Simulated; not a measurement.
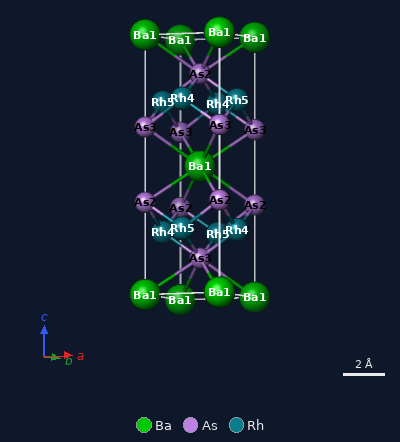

The starting structure (ball-and-stick view of the cell 2 times as large as that of the calculation, set on its symmetry axes, seen at an oblique angle; atoms are numbered from 1 in the order of the input).

Run report: BaRh₂As₂, geometry relaxation (part 1 of 3)

BaRh₂As₂ (I4/mmm, 5 atoms in the cell), computed with DFT, PBE, plane waves, PAW, no spin polarisation.

The structure derives from a Materials Project entry. Figures and captions count atoms from 1; the log counts them from 0 in places.

## Input
```yaml
crystal:
  lattice:
    - [-2.0277663391, 2.0277663391, 6.421523457]
    - [2.0277663391, -2.0277663391, 6.421523457]
    - [2.0277663391, 2.0277663391, -6.421523457]
  atoms:
    - { symbol: Ba, position: [0.0, 0.0, 0.0] }
    - { symbol: As, position: [0.3550366643, 0.3550366643, 0.0] }
    - { symbol: As, position: [0.6449633357, 0.6449633357, 0.0] }
    - { symbol: Rh, position: [0.75, 0.25, 0.5] }
    - { symbol: Rh, position: [0.25, 0.75, 0.5] }
basis:
  ecutwfc: 240.0
kpoints:
  mp_grid: { grid: [12, 12, 12] }
hamiltonian:
  xc: pbe
scf:
  occupations: { method: gaussian, width: 0.1 }
output:
  forces: true
  stress: true
  eigenvalues: true
relax:
  adjacent_minimum: "off"
  f_tol: 0.01
  max_steps: 30
  cell: { stress_tol: 0.1, fix: [volume] }
```

Machine: 1 thread of Intel Xeon (Granite Rapids), 96 GiB of memory available, shared host.

Launch command:
```bash
dft run input.yaml --threads 1 --pin off --max-ram 2560MiB --backend cpu --events-out ev --progress --plain --runs-dir out
```

## The program's output
```
Warning: basis.ecutwfc = 240 eV is below the records' recommended 420 eV, and the density's cutoff is lower with it unless basis.ecutrho_ratio is high enough to keep the records' density cutoff: compare with a run at a higher cutoff
basis.fft_grid_basis auto: the FFT boxes are laid along the combinations [[1, 0, 1], [0, 1, 1], [0, 0, 1]] of the cell's own vectors, 4.056, 4.056 and 7.033 Å long. The dense box has 24×24×36 points. Along the cell's own vectors, as sized, it would have 36×36×36, 2.25 times as many. Of the 16 symmetry operations that the crystal satisfies within crystal.symmetry.tolerance (time reversal apart; of a slab, those that keep its plane) the dense box along the cell's own vectors carries 16, and the one as laid loses 12 of those. basis.fft_grid_basis: typed keeps the cell's own vectors: state it where this run's energies or levels are differenced outside the engine with another run's, or held beside a run that keeps those vectors.
Engine: dft, x86_64-unknown-linux-gnu
Pseudopotentials: kind: paw
Pseudopotential: Ba, paw, valence charge 10, recommended cutoff 420 eV (normal), Ba.paw
Pseudopotential: As, paw, valence charge 15, recommended cutoff 420 eV (normal), As.paw
Pseudopotential: Rh, paw, valence charge 17, recommended cutoff 420 eV (normal), Rh.paw
Functional definition: PBE
  parameter kappa = 0.804
  parameter beta = 0.06672455060314922
  exchange = pbe_x(kappa = kappa, mu = beta*pi^2/3)
  correlation = pbe_c(beta = beta)
Crystal: 5 atoms, lattice volume = 105.617 Å³
Basis set: ecut = 240 eV, 893 PW (Γ), FFT grids on a1+a3, a2+a3, a3, exchange–correlation on 48×48×72 points (8 copies of the dense FFT grid, shifted against one another)
Bands: 45, of which v1, the nominal top of the filled ones, is band 37 counted from 1 (36 counted from 0)
Symmetry: 16 space group operations
Space group: I4/mmm (ITA 139), of the structure as read, at distance tolerance 4.7e-5 Å
k-points: 163 of 1728
Non-local potential: Ba, projectors of the file, l = 0: 3, l = 1: 2, l = 2: 2, l = 3: 2
Non-local potential: As, projectors of the file, l = 0: 2, l = 1: 2, l = 2: 3, l = 3: 1
Non-local potential: Rh, projectors of the file, l = 0: 3, l = 1: 2, l = 2: 2, l = 3: 1
PAW form: soft (Blöchl's): semilocal exchange-correlation on the pseudo side does not see the compensation charge
PAW one-centre angular grid: Ba, 194 points (default); XC on 64 Gauss nodes
PAW one-centre angular grid: As, 590 points (default); XC on 64 Gauss nodes
PAW one-centre angular grid: Rh, 590 points (default); XC on 64 Gauss nodes
Initial density: superposition of atomic densities (neutral atoms: chi_scale 0, normalization atom), corrected by the library's trained network
Initial wavefunctions: pseudopotential atomic-orbital guess
Functional: x = pbe(κ = 0.804, μ = 0.2195149727645171), c = pbe(β = 0.06672455060314922)
SCF iter   1: F=—  HF=-28465.407017 eV  |F-HF|=—  |Δ(HF+E_count)|=         —  Δρ=3.71e-2  dr2=8.48e-1  ethr=1.77e-3  ⟨swp⟩=7.2  Hψ=28108  notcnv=0  defer=12
preconditioner: auto → Kerker (q_TF=auto, 2.571 Å⁻¹)  [metal: Δε(μ)=0.003 eV  Ē_g=8.693 eV  σ=0.100 eV  W_gap=0.02  n_scr=32 (ndim 8)  ℏωp=21.7 eV  f_vac=0.000  D(μ)=2.90/eV (n_scr^D=24)]
SCF iter   2: F=—  HF=-28464.980625 eV  |F-HF|=—  |Δ(HF+E_count)|=   4.26e-1  Δρ=1.62e-2  dr2=1.34e-1  ethr=1.15e-3  ⟨swp⟩=2.0  Hψ=14315  notcnv=0  defer=347
SCF iter   3: F=—  HF=-28464.942959 eV  |F-HF|=—  |Δ(HF+E_count)|=   3.77e-2  Δρ=4.25e-3  dr2=1.20e-2  ethr=1.81e-4  ⟨swp⟩=2.0  Hψ=13607  notcnv=0  defer=349
SCF iter   4: F=—  HF=-28464.941168 eV  |F-HF|=—  |Δ(HF+E_count)|=   1.79e-3  Δρ=1.26e-3  dr2=1.89e-3  ethr=1.62e-5  ⟨swp⟩=2.0  Hψ=10775  notcnv=0  defer=349
SCF iter   5: F=—  HF=-28464.940555 eV  |F-HF|=—  |Δ(HF+E_count)|=   6.13e-4  Δρ=2.58e-4  dr2=8.51e-5  ethr=2.56e-6  ⟨swp⟩=2.0  Hψ=9298  notcnv=0  defer=349
SCF iter   6: F=—  HF=-28464.940517 eV  |F-HF|=—  |Δ(HF+E_count)|=   3.80e-5  Δρ=5.32e-5  dr2=5.78e-6  ethr=1.15e-7  ⟨swp⟩=2.0  Hψ=9237  notcnv=0  defer=352
SCF iter   7: F=—  HF=-28464.940517 eV  |F-HF|=—  |Δ(HF+E_count)|=   3.37e-7  Δρ=2.00e-5  dr2=7.27e-7  ethr=7.82e-9  ⟨swp⟩=2.0  Hψ=9672  notcnv=0  defer=352
SCF iter   8: F=-28464.940517 eV  HF=-28464.940517 eV  |F-HF|=2.26e-8  |Δ(HF+E_count)|=   6.83e-8  Δρ=6.63e-6  dr2=3.54e-8  ethr=1.35e-10  ⟨swp⟩=8.4  Hψ=29032  notcnv=0
SCF 1 converged in 8 iterations: F = -28464.940517 eV  dr2 = 3.54e-8
  greatest PAW one-centre occupation: 1.014 electrons in one spin orbital (limit 2), on the Rh atom at site 4 (counted from 0), in its partial waves of l = 1
relax step   1: F+E_penalty+E_count = -28464.94051665 eV  Δ(F+E_penalty+E_count) = +0.000e0 eV  max|allowed force component| = 4.146e-1 eV/Å  Δτ_max = 0.0000 Å  P = +3.851 GPa  Ω = 105.617 Å³  fix = [volume]  reactions: volume +3.851 GPa  (8 SCF iters, dr2 threshold 1.00e-7 eV, accepted)
Basis set: ecut = 240 eV, 899 PW (Γ), FFT grids on a1+a3, a2+a3, a3, exchange–correlation on 48×48×72 points (8 copies of the dense FFT grid, shifted against one another)
Initial density: handed on by an earlier stage of this run
Initial wavefunctions: those handed on with the density
iter 1 solved again at ethr=1.16e-5 eV; its pass at ethr=3.10e-3 eV (dr2=8.59e-3 eV) is discarded
SCF iter   1: F=—  HF=-28464.904045 eV  |F-HF|=—  |Δ(HF+E_count)|=         —  Δρ=3.08e-3  dr2=8.61e-3  ethr=1.16e-5  ⟨swp⟩=1.0  Hψ=38195  notcnv=0
preconditioner: auto → Kerker (q_TF=auto, 2.571 Å⁻¹)  [metal: Δε(μ)=0.012 eV  Ē_g=8.651 eV  σ=0.100 eV  W_gap=0.07  n_scr=32 (ndim 8)  ℏωp=21.7 eV  f_vac=0.000  D(μ)=3.02/eV (n_scr^D=24)]
SCF iter   2: F=—  HF=-28464.902961 eV  |F-HF|=—  |Δ(HF+E_count)|=   1.08e-3  Δρ=1.76e-3  dr2=3.56e-3  ethr=1.16e-5  ⟨swp⟩=1.0  Hψ=7335  notcnv=0
SCF iter   3: F=—  HF=-28464.902152 eV  |F-HF|=—  |Δ(HF+E_count)|=   8.09e-4  Δρ=2.95e-4  dr2=2.59e-4  ethr=4.81e-6  ⟨swp⟩=2.0  Hψ=9374  notcnv=0
SCF iter   4: F=—  HF=-28464.902078 eV  |F-HF|=—  |Δ(HF+E_count)|=   7.46e-5  Δρ=1.62e-4  dr2=4.51e-5  ethr=3.50e-7  ⟨swp⟩=2.1  Hψ=9823  notcnv=0
SCF iter   5: F=—  HF=-28464.902073 eV  |F-HF|=—  |Δ(HF+E_count)|=   4.33e-6  Δρ=4.89e-5  dr2=6.55e-6  ethr=6.09e-8  ⟨swp⟩=2.0  Hψ=11404  notcnv=0
SCF iter   6: F=—  HF=-28464.902073 eV  |F-HF|=—  |Δ(HF+E_count)|=   6.76e-7  Δρ=2.22e-5  dr2=5.47e-7  ethr=8.85e-9  ⟨swp⟩=2.0  Hψ=12059  notcnv=0
SCF iter   7: F=-28464.902073 eV  HF=-28464.902073 eV  |F-HF|=3.77e-8  |Δ(HF+E_count)|=   3.46e-8  Δρ=6.69e-6  dr2=5.77e-8  ethr=6.76e-10  ⟨swp⟩=4.1  Hψ=23480  notcnv=0
SCF 2 converged in 7 iterations: F = -28464.902073 eV  dr2 = 5.77e-8
  greatest PAW one-centre occupation: 1.016 electrons in one spin orbital (limit 2), on the Rh atom at site 4 (counted from 0), in its partial waves of l = 1
relax step   2: F+E_penalty+E_count = -28464.90207272 eV  Δ(F+E_penalty+E_count) = +3.844e-2 eV  max|allowed force component| = 1.145e-1 eV/Å  Δτ_max = 0.0365 Å  P = +1.967 GPa  Ω = 105.617 Å³  energy of the carried Pulay correction = -7.223e-15 eV  fix = [volume]  (7 SCF iters, dr2 threshold 5.00e-7 eV, rejected (line search))
[... from here on the SCF iterations and repeated set-up lines of each step are left out, up to the last step ...]
SCF 3 converged in 9 iterations: F = -28464.952452 eV  dr2 = 1.26e-10
relax step   3: F+E_penalty+E_count = -28464.95245231 eV  Δ(F+E_penalty+E_count) = -1.194e-2 eV  max|allowed force component| = 1.189e-1 eV/Å  Δτ_max = 0.0194 Å  P = +3.012 GPa  Ω = 105.617 Å³  fix = [volume]  reactions: volume +3.012 GPa  (9 SCF iters, accepted)
SCF 4 converged in 6 iterations: F = -28464.953661 eV  dr2 = 5.18e-9
relax step   4: F+E_penalty+E_count = -28464.95366126 eV  Δ(F+E_penalty+E_count) = -1.209e-3 eV  max|allowed force component| = 1.595e-2 eV/Å  Δτ_max = 0.0067 Å  P = +2.761 GPa  Ω = 105.617 Å³  energy of the carried Pulay correction = -3.611e-14 eV  fix = [volume]  reactions: volume +2.761 GPa  (6 SCF iters, dr2 threshold 5.00e-7 eV, accepted)
SCF 5 converged in 6 iterations: F = -28464.953694 eV  dr2 = 2.54e-10
relax step   5: F+E_penalty+E_count = -28464.95369436 eV  Δ(F+E_penalty+E_count) = -3.310e-5 eV  max|allowed force component| = 1.687e-4 eV/Å  Δτ_max = 0.0010 Å  P = +2.724 GPa  Ω = 105.617 Å³  energy of the carried Pulay correction = -7.223e-15 eV  fix = [volume]  reactions: volume +2.724 GPa  (6 SCF iters, dr2 threshold 3.59e-8 eV, accepted)
SCF 6 converged in 7 iterations: F = -28464.953282 eV  dr2 = 7.32e-11
relax step   6: F+E_penalty+E_count = -28464.95328211 eV  Δ(F+E_penalty+E_count) = +4.122e-4 eV  max|allowed force component| = 3.862e-3 eV/Å  Δτ_max = 0.0000 Å  P = +2.620 GPa  Ω = 105.617 Å³  fix = [volume]  reactions: volume +2.620 GPa  stress off target by 5.20e-1 GPa on what of the cell is left free  SCF on the basis re-selected at this cell (its energy is not comparable with the rows above)  (7 SCF iters)
SCF 7 converged in 6 iterations: F = -28464.954434 eV  dr2 = 1.99e-9
relax step   7: F+E_penalty+E_count = -28464.95443445 eV  Δ(F+E_penalty+E_count) = -1.152e-3 eV  max|allowed force component| = 1.977e-5 eV/Å  Δτ_max = 0.0001 Å  P = +2.617 GPa  Ω = 105.617 Å³  energy of the carried Pulay correction = +8.311e-4 eV  fix = [volume]  reactions: volume +2.617 GPa  (6 SCF iters, dr2 threshold 5.00e-7 eV, accepted)
SCF 8 converged in 6 iterations: F = -28464.959174 eV  dr2 = 1.90e-10
relax step   8: F+E_penalty+E_count = -28464.95917408 eV  Δ(F+E_penalty+E_count) = -4.740e-3 eV  max|allowed force component| = 2.011e-3 eV/Å  Δτ_max = 0.0000 Å  P = +2.577 GPa  Ω = 105.617 Å³  fix = [volume]  reactions: volume +2.577 GPa  stress off target by 4.49e-1 GPa on what of the cell is left free  SCF on the basis re-selected at this cell (its energy is not comparable with the rows above)  (6 SCF iters)
SCF 9 converged in 6 iterations: F = -28464.960068 eV  dr2 = 1.59e-9
relax step   9: F+E_penalty+E_count = -28464.96006804 eV  Δ(F+E_penalty+E_count) = -8.940e-4 eV  max|allowed force component| = 4.067e-5 eV/Å  Δτ_max = 0.0000 Å  P = +2.570 GPa  Ω = 105.617 Å³  energy of the carried Pulay correction = +6.542e-4 eV  fix = [volume]  reactions: volume +2.570 GPa  (6 SCF iters, dr2 threshold 5.00e-7 eV, accepted)
SCF 10 converged in 6 iterations: F = -28464.953285 eV  dr2 = 1.45e-10
relax step  10: F+E_penalty+E_count = -28464.95328518 eV  Δ(F+E_penalty+E_count) = +6.783e-3 eV  max|allowed force component| = 4.450e-4 eV/Å  Δτ_max = 0.0000 Å  P = +2.559 GPa  Ω = 105.617 Å³  fix = [volume]  reactions: volume +2.559 GPa  stress off target by 3.60e-1 GPa on what of the cell is left free  SCF on the basis re-selected at this cell (its energy is not comparable with the rows above)  (6 SCF iters)
SCF 11 converged in 6 iterations: F = -28464.954046 eV  dr2 = 1.04e-9
relax step  11: F+E_penalty+E_count = -28464.95404552 eV  Δ(F+E_penalty+E_count) = -7.603e-4 eV  max|allowed force component| = 8.274e-5 eV/Å  Δτ_max = 0.0001 Å  P = +2.549 GPa  Ω = 105.617 Å³  energy of the carried Pulay correction = +6.067e-4 eV  fix = [volume]  reactions: volume +2.549 GPa  (6 SCF iters, dr2 threshold 3.23e-7 eV, accepted)
SCF 12 converged in 6 iterations: F = -28464.949880 eV  dr2 = 2.10e-11
relax step  12: F+E_penalty+E_count = -28464.94987994 eV  Δ(F+E_penalty+E_count) = +4.166e-3 eV  max|allowed force component| = 9.650e-4 eV/Å  Δτ_max = 0.0000 Å  P = +2.529 GPa  Ω = 105.617 Å³  fix = [volume]  reactions: volume +2.529 GPa  stress off target by 2.88e-1 GPa on what of the cell is left free  SCF on the basis re-selected at this cell (its energy is not comparable with the rows above)  (6 SCF iters)
SCF 13 converged in 6 iterations: F = -28464.950490 eV  dr2 = 6.76e-10
relax step  13: F+E_penalty+E_count = -28464.95049045 eV  Δ(F+E_penalty+E_count) = -6.105e-4 eV  max|allowed force component| = 1.583e-4 eV/Å  Δτ_max = 0.0001 Å  P = +2.519 GPa  Ω = 105.617 Å³  energy of the carried Pulay correction = +5.116e-4 eV  fix = [volume]  reactions: volume +2.519 GPa  (6 SCF iters, dr2 threshold 2.08e-7 eV, accepted)
SCF 14 converged in 6 iterations: F = -28464.951448 eV  dr2 = 1.28e-11
relax step  14: F+E_penalty+E_count = -28464.95144761 eV  Δ(F+E_penalty+E_count) = -9.572e-4 eV  max|allowed force component| = 1.552e-4 eV/Å  Δτ_max = 0.0000 Å  P = +2.498 GPa  Ω = 105.617 Å³  fix = [volume]  reactions: volume +2.498 GPa  stress off target by 2.34e-1 GPa on what of the cell is left free  SCF on the basis re-selected at this cell (its energy is not comparable with the rows above)  (6 SCF iters)
SCF 15 converged in 6 iterations: F = -28464.951950 eV  dr2 = 4.32e-10
relax step  15: F+E_penalty+E_count = -28464.95194997 eV  Δ(F+E_penalty+E_count) = -5.024e-4 eV  max|allowed force component| = 4.269e-5 eV/Å  Δτ_max = 0.0001 Å  P = +2.492 GPa  Ω = 105.617 Å³  energy of the carried Pulay correction = +4.374e-4 eV  fix = [volume]  reactions: volume +2.492 GPa  (6 SCF iters, dr2 threshold 1.37e-7 eV, accepted)
SCF 16 converged in 6 iterations: F = -28464.952589 eV  dr2 = 6.43e-12
relax step  16: F+E_penalty+E_count = -28464.95258881 eV  Δ(F+E_penalty+E_count) = -6.388e-4 eV  max|allowed force component| = 9.819e-4 eV/Å  Δτ_max = 0.0000 Å  P = +2.476 GPa  Ω = 105.617 Å³  fix = [volume]  reactions: volume +2.476 GPa  stress off target by 1.89e-1 GPa on what of the cell is left free  SCF on the basis re-selected at this cell (its energy is not comparable with the rows above)  (6 SCF iters)
SCF 17 converged in 6 iterations: F = -28464.952993 eV  dr2 = 2.83e-10
relax step  17: F+E_penalty+E_count = -28464.95299316 eV  Δ(F+E_penalty+E_count) = -4.044e-4 eV  max|allowed force component| = 6.944e-4 eV/Å  Δτ_max = 0.0001 Å  P = +2.471 GPa  Ω = 105.617 Å³  energy of the carried Pulay correction = +3.619e-4 eV  fix = [volume]  reactions: volume +2.471 GPa  (6 SCF iters, dr2 threshold 8.91e-8 eV, accepted)
SCF 18 converged in 6 iterations: F = -28464.953590 eV  dr2 = 3.46e-11
relax step  18: F+E_penalty+E_count = -28464.95358954 eV  Δ(F+E_penalty+E_count) = -5.964e-4 eV  max|allowed force component| = 8.892e-4 eV/Å  Δτ_max = 0.0000 Å  P = +2.455 GPa  Ω = 105.617 Å³  fix = [volume]  reactions: volume +2.455 GPa  stress off target by 1.73e-1 GPa on what of the cell is left free  SCF on the basis re-selected at this cell (its energy is not comparable with the rows above)  (6 SCF iters)
SCF 19 converged in 6 iterations: F = -28464.953929 eV  dr2 = 2.70e-10
```

Cost: the PBE fixed-volume relaxation behind this (5 atoms in its input) took 4 min of wall time on one thread of Intel Xeon 6975P-C (Granite Rapids). The machine was shared, and the program was a development build.
